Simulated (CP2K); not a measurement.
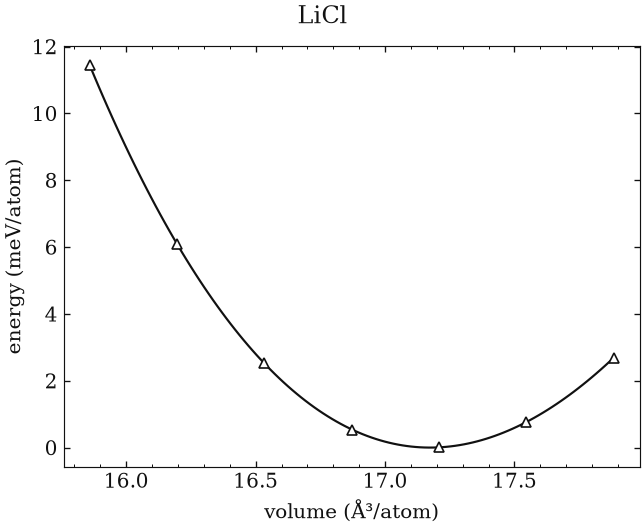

The picture above shows the energy against volume for LiCl, space group Fm-3m (No. 225).

Structure:
```yaml
crystal:
  lattice:
    - [3.62713, 0.00000, 0.00000]
    - [1.81357, 3.14119, 0.00000]
    - [1.81357, 1.04706, 2.96154]
  atoms:
    - { symbol: Cl, position: [0.50000, 0.50000, 0.50000] }
    - { symbol: Li, position: [0.00000, 0.00000, 0.00000] }
```

How it was computed, with CP2K 2026.2: DFT in Gaussian orbitals with a plane-wave density, no spin polarisation; energies at scaled volumes of the given cell, shape and fractions fixed, counted from the fit's minimum, third-order Birch-Murnaghan fit. Level: PBE.

- k mesh: 9×9×9
- occupations: Fermi–Dirac
- smearing width: 0.05 eV
- potentials: GTH PBE with UZH TZVP basis
- density cutoff: 8163 eV
- program settings: ngrids 4, basis sets Cl TZVP-MOLOPT-PBE-GTH-q7, basis sets Li TZVP-MOLOPT-PBE-GTH-q3, cutoff ry 600 Ry, rel cutoff ry 60 Ry

Give the fitted equation-of-state parameters.

A third-order Birch–Murnaghan fit gives V0 = 17.17 Å³/atom, B0 = 31.6 GPa and B′ = 4.3.

The computed values:

| volume (Å³/atom) | energy (meV/atom) |
| --- | --- |
| 15.86 | 11.44 |
| 16.20 | 6.09 |
| 16.53 | 2.52 |
| 16.87 | 0.54 |
| 17.21 | 0.01 |
| 17.55 | 0.77 |
| 17.88 | 2.69 |

Cost: the PBE equation of state behind this (2 atoms in its input) took 2.8 min of wall time on one thread of Arm Neoverse V2. The host was shared, so the time is rough.
